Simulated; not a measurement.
## GdAlGa: single-point calculation

System: GdAlGa (P-6m2, 3 atoms in the cell).
Method: DFT, PBEsol, plane waves, PAW, Ueff = 7 eV on Gd f, spin-polarised.

The structure derives from a Materials Project entry. Figures and captions count atoms from 1; the log counts them from 0 in places.

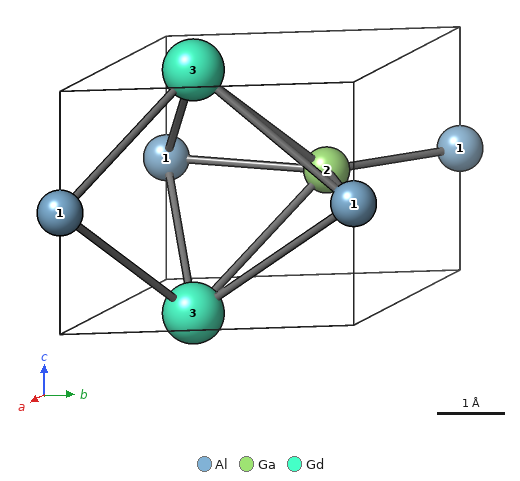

*The structure as given in the input (ball-and-stick view of the cell of the calculation, seen slightly off an axis; atoms are numbered from 1 in the order of the input).*

Near neighbours in the crystal (not all of them lie inside the picture): Al has 3 Ga at 2.57 Å and 6 Gd at 3.17 Å; Ga has 3 Al at 2.57 Å and 6 Gd at 3.17 Å; Gd has 6 Al at 3.17 Å and 6 Ga at 3.17 Å.

### Input file
```yaml
crystal:
  lattice:
    - [4.449925868778, 0.0, 0.0]
    - [-2.224962934389, 3.853748847319, 0.0]
    - [0.0, 0.0, 3.7144838622]
  atoms:
    - { symbol: Al, position: [0.0, 0.0, 0.5] }
    - { symbol: Ga, position: [0.3333333333333, 0.6666666666667, 0.5] }
    - { symbol: Gd, position: [0.6666666666667, 0.3333333333333, 0.0], spin: 7.0 }
basis:
  ecutwfc: 420
  ecutrho_ratio: 4
  xc_grid: 3
kpoints:
  mp_grid: { grid: [8, 8, 8] }
hamiltonian:
  xc: pbesol
  hubbard: { sites: [{ species: Gd, l: f, u_eff: 7.0 }] }
scf:
  occupations: { method: gaussian, width: 0.05 }
output:
  forces: true
  stress: true
magnetization:
  spin_polarized: true
```

Machine: 4 threads of AMD EPYC (Zen 3), 32 GiB of memory available, shared host.

Command:
```bash
dft run input.yaml --threads 4 --pin off --max-ram 9216MiB --backend cpu --events-out ev --progress --plain --runs-dir out
```

### Output
```
Al: projections on atomic orbitals take those of the free atom [Ne] 3s2 3p1, of charge +0.00 (hamiltonian.pseudopotentials.projection_atoms); the dataset's partial waves leave at most 3.3e-8 of an orbital's norm unspanned inside its sphere
Ga: projections on atomic orbitals take those of the free atom [Ar] 3d10 4s2 4p1, of charge +0.00 (hamiltonian.pseudopotentials.projection_atoms); the dataset's partial waves leave at most 1.1e-6 of an orbital's norm unspanned inside its sphere
Gd: projections on atomic orbitals take those of the free atom [Kr 4d10] 4f7 5s2 5p6 5d1 6s2, of charge +0.00 (hamiltonian.pseudopotentials.projection_atoms); the dataset's partial waves leave at most 2.5e-4 of an orbital's norm unspanned inside its sphere
Engine: dft, x86_64-unknown-linux-gnu
Pseudopotentials: kind: paw
Pseudopotential: Al, paw, valence charge 3, recommended cutoff 420 eV (normal), Al.paw
Pseudopotential: Ga, paw, valence charge 13, recommended cutoff 420 eV (normal), Ga.paw
Pseudopotential: Gd, paw, valence charge 18, recommended cutoff 420 eV (normal), Gd.paw
Functional definition: PBEsol
  exchange = pbesol_x
  correlation = pbesol_c
Crystal: 3 atoms, lattice volume = 63.699 Å³
Basis set: ecut = 420 eV, 1267 PW (Γ), exchange–correlation on 90×90×75 points (27 copies of the dense FFT grid, shifted against one another)
Bands: 25, of which v1, the nominal top of the filled ones, is band 17 counted from 1 (16 counted from 0)
Symmetry: 12 space group operations
Space group: P-6m2 (ITA 187), of the structure as read, at distance tolerance 4.0e-5 Å
Magnetic group: BNS 187.209 (UNI 1439), of the structure as read, at distance tolerance 4.0e-5 Å
k-points: 50 of 512 (time reversal used)
Non-local potential: Al, projectors of the file, l = 0: 2, l = 1: 2, l = 2: 1
Non-local potential: Ga, projectors of the file, l = 0: 2, l = 1: 2, l = 2: 3, l = 3: 1
Non-local potential: Gd, projectors of the file, l = 0: 3, l = 1: 2, l = 2: 2, l = 3: 3
PAW form: soft (Blöchl's): semilocal exchange-correlation on the pseudo side does not see the compensation charge
PAW frozen core: Al, regenerated for the run's functional, and the local potential with it (the file was generated under x = pbe(κ = 0.804, μ = 0.2195149727645171), c = pbe(β = 0.06672455060314922))
PAW frozen core: Ga, regenerated for the run's functional, and the local potential with it (the file was generated under x = pbe(κ = 0.804, μ = 0.2195149727645171), c = pbe(β = 0.06672455060314922))
PAW frozen core: Gd, regenerated for the run's functional, and the local potential with it (the file was generated under x = pbe(κ = 0.804, μ = 0.2195149727645171), c = pbe(β = 0.06672455060314922))
PAW one-centre angular grid: Al, 110 points (default); XC on 64 Gauss nodes
PAW one-centre angular grid: Ga, 590 points (default); XC on 64 Gauss nodes
PAW one-centre angular grid: Gd, 590 points (default); XC on 64 Gauss nodes
Initial density: superposition of atomic densities (chi_scale 0.1, normalization cell)
Starting moments: Σ|m| = 7 μB on 1 of 3 sites
Initial wavefunctions: pseudopotential atomic-orbital guess
Functional: x = pbesol(κ = 0.804, μ = 0.12345679012345678), c = pbesol(β = 0.046)
SCF iter   1: F=—  HF=-13496.311126 eV  |F-HF|=—  |Δ(HF+E_count)|=         —  Δρ=4.49e-2 (↑1.36e-2 ↓4.49e-2)  dr2=1.34e0  dr2_m=3.45e-1  M=7.171 μB ∫|m|=7.236 μB  β_m=0.30  ethr=3.10e-3  ⟨swp⟩=5.8  Hψ=11384  notcnv=0
Mixer restart at iter 1: flushing history
preconditioner: auto → Kerker (q_TF=auto, 2.457 Å⁻¹)  [metal: Δε(μ)=0.012 eV  Ē_g=13.656 eV  σ=0.050 eV  W_gap=0.13  n_scr=20 (ndim 8)  ℏωp=26.3 eV  f_vac=0.000  D(μ)=1.76/eV (n_scr^D=8)]
spin=Collinear: Kerker preconditioning applied to the charge; magnetization (m = ρ↑ − ρ↓) channel mixes plain (no charge-response kernel on spin).
SCF iter   2: F=—  HF=-13496.802997 eV  |F-HF|=—  |Δ(HF+E_count)|=   4.92e-1  Δρ=3.39e-2 (↑1.19e-2 ↓3.39e-2)  dr2=7.08e-1  dr2_m=2.28e-1  M=7.190 μB ∫|m|=7.263 μB  β_m=0.65  ethr=3.10e-3  ⟨swp⟩=2.5  Hψ=4801  notcnv=0  defer=91
SCF iter   3: F=—  HF=-13497.407073 eV  |F-HF|=—  |Δ(HF+E_count)|=   6.04e-1  Δρ=6.43e-3 (↑6.43e-3 ↓4.49e-3)  dr2=7.54e-2  dr2_m=1.40e-3  M=7.206 μB ∫|m|=7.293 μB  β_m=0.57  ethr=2.08e-3  ⟨swp⟩=3.5  Hψ=5563  notcnv=0  defer=91
SCF iter   4: F=—  HF=-13497.342725 eV  |F-HF|=—  |Δ(HF+E_count)|=   6.43e-2  Δρ=2.14e-3 (↑2.14e-3 ↓1.90e-3)  dr2=7.70e-3  dr2_m=8.38e-4  M=7.215 μB ∫|m|=7.303 μB  β_m=0.78  ethr=2.22e-4  ⟨swp⟩=3.7  Hψ=6219  notcnv=0  defer=90
SCF iter   5: F=—  HF=-13497.351196 eV  |F-HF|=—  |Δ(HF+E_count)|=   8.47e-3  Δρ=1.11e-3 (↑1.11e-3 ↓9.88e-4)  dr2=2.29e-3  dr2_m=1.06e-4  M=7.219 μB ∫|m|=7.307 μB  β_m=0.72  ethr=2.27e-5  ⟨swp⟩=2.4  Hψ=5062  notcnv=0  defer=87
SCF iter   6: F=—  HF=-13497.349518 eV  |F-HF|=—  |Δ(HF+E_count)|=   1.68e-3  Δρ=4.62e-4 (↑4.62e-4 ↓3.05e-4)  dr2=1.49e-4  dr2_m=5.05e-5  M=7.221 μB ∫|m|=7.309 μB  β_m=0.86  ethr=6.74e-6  ⟨swp⟩=2.0  Hψ=4727  notcnv=0  defer=87
SCF iter   7: F=—  HF=-13497.349589 eV  |F-HF|=—  |Δ(HF+E_count)|=   7.09e-5  Δρ=1.62e-4 (↑4.61e-5 ↓1.62e-4)  dr2=2.38e-5  dr2_m=3.58e-6  M=7.223 μB ∫|m|=7.310 μB  β_m=0.82  ethr=4.37e-7  ⟨swp⟩=2.0  Hψ=4520  notcnv=0  defer=87
SCF iter   8: F=—  HF=-13497.349593 eV  |F-HF|=—  |Δ(HF+E_count)|=   4.24e-6  Δρ=2.50e-5 (↑2.29e-5 ↓2.50e-5)  dr2=1.26e-6  dr2_m=8.95e-8  M=7.223 μB ∫|m|=7.310 μB  β_m=0.91  ethr=7.01e-8  ⟨swp⟩=2.0  Hψ=4220  notcnv=0  defer=87
SCF iter   9: F=—  HF=-13497.349593 eV  |F-HF|=—  |Δ(HF+E_count)|=   1.63e-7  Δρ=3.81e-6 (↑3.75e-6 ↓3.81e-6)  dr2=2.09e-8  dr2_m=3.91e-9  M=7.223 μB ∫|m|=7.310 μB  β_m=0.95  ethr=3.70e-9  ⟨swp⟩=2.0  Hψ=4202  notcnv=0  defer=87
SCF iter  10: F=-13497.349593 eV  HF=-13497.349593 eV  |F-HF|=1.04e-10  |Δ(HF+E_count)|=   7.69e-9  Δρ=7.56e-7 (↑7.56e-7 ↓6.48e-7)  dr2=7.59e-10  dr2_m=1.01e-10  M=7.223 μB ∫|m|=7.310 μB  ethr=6.15e-11  ⟨swp⟩=2.4  Hψ=8450  notcnv=0
SCF 1 converged in 10 iterations: F = -13497.349593 eV  dr2 = 7.59e-10
  greatest PAW one-centre occupation: 0.998 electrons in one spin orbital (limit 2), on the Gd atom at site 2 (counted from 0), in its partial waves of l = 0
```

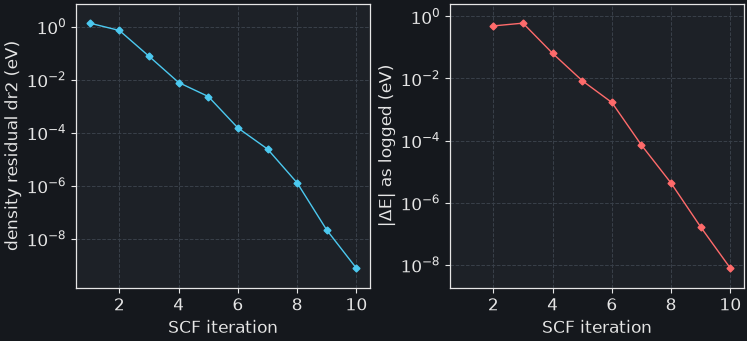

*Convergence of the self-consistent field: density residual dr2 and size of the energy change against the SCF iteration.*

The residual falls at every step.

```
SCF converged after 10 iterations
Magnetization: 7.2232 μB (20.6116 up, 13.3884 down)
Absolute magnetization: 7.3085 μB (∫|ρ↑−ρ↓|, with the PAW one-centre terms)
Spin contamination: 0.0154 ħ² per cell (⟨S²⟩ above its minimum at these occupations)
Per-site moments (μB) at R_I (Å): [(-0.012197068251749682, 1.0597809330127645), (-0.014723653848640295, 1.0597809330127645), (7.123894570150586, 1.3076940303245908)]
Free energy (F): -13497.349593 eV
Harris-Foulkes:  -13497.349593 eV  (|F-HF|=1.04e-10)
Internal energy: -13497.347304 eV  (E = F + TS)
E sigma→0 (E₀):  -13497.348448 eV
Entropy (-TS):   -0.002290 eV (-0.763 meV/atom)
Fermi energy:    11.063940 eV
--- Per-component energies (eV) ---
  E_band       = -75.772075
  E_kinetic    = 544.415639
  E_local      = -4165.166268  (includes V_loc(G=0)·N_el)
  E_nonlocal   = 721.366672
  E_hartree    = 1851.810800
  E_xc         = -341.377686
  E_vxc        = -341.977542  (∫ρ·V_xc dr)
  E_hubbard    = 0.058805  (on-site DFT+U / exact-exchange correction)
  E_vhub       = -24.409402  (the Hubbard potential's part of the band-sum identity)
  E_paw        = -8746.566888  (= ΣΔE_a)
  E_vpaw       = -513.622314  (= ΣTr[D̂ρ^β])
  E_aug_tail   = -0.000113  (compensation charges beyond the density's cutoff)
  E_ewald      = -3363.431552
  E_core_change = 1.543288  (= ΣΔE_core)
  E_smearing   = -0.002290  (= −TS)
  E_closure    = -0.000000  (closes the sum)
  Σ components = -13497.349593   (vs F -13497.349593, Δ=0.00e0)
--- Forces (eV/Å), atoms counted from 1 ---
  atom   1  Al     0.00000000    -0.00000000     0.00000000
  atom   2  Ga     0.00000000     0.00000000     0.00000000
  atom   3  Gd     0.00000000     0.00000000     0.00000000
  max |Σ_I F_I| component: 1.86e-17 eV/Å
--- Stress (GPa, compression-positive) ---
       -3.066783       0.000000       0.000000
       -0.000000      -3.066783       0.000000
        0.000000       0.000000      -2.599564
  P = ⅓ Tr σ = -2.9110 GPa (-29.110 kbar)
Occupation matrices written to [file]
```

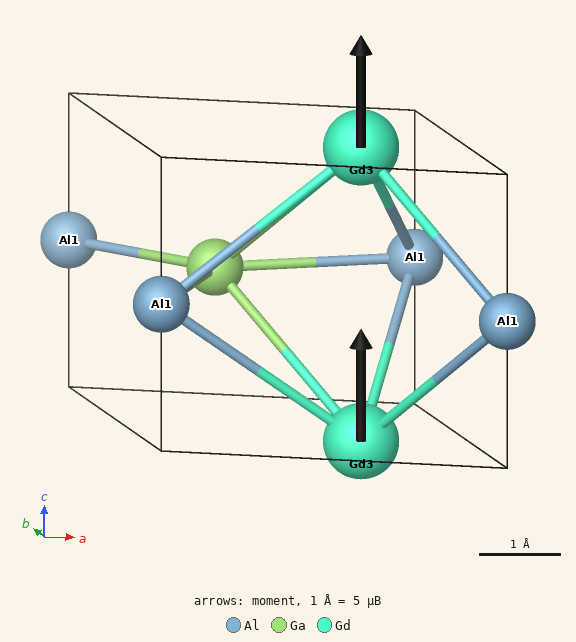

*Magnetic moments of the sites as black arrows (ball-and-stick view of the cell of the calculation, seen slightly off an axis; atoms are numbered from 1 in the order of the input); small moments hardly show. The run is collinear, so the axis drawn is arbitrary.*

Site moments: Gd3 (7.12 μB). They are counted near the atoms and needn't add up to the moment of the cell.

### Results in brief

```tsv
quantity	value
outcome	converged
space group (tolerance 0.01 Å)	P-6m2 (187)
electrons treated	34
free energy	−13497.3496 eV
Fermi energy	11.064 eV
net moment of the cell	7.22 μB
integrated absolute moment	7.31 μB
pressure	−2.91 GPa
largest force (length of the vector)	under 0.001 eV/Å
wall time	8 s (CPU time 28 s)
peak memory	0.62 GiB
```

### Remarks

Settings chosen away from the usual ones: basis.xc_grid = 3. DFT+U on an f shell has many self-consistent states, and spin–orbit coupling is left out here.
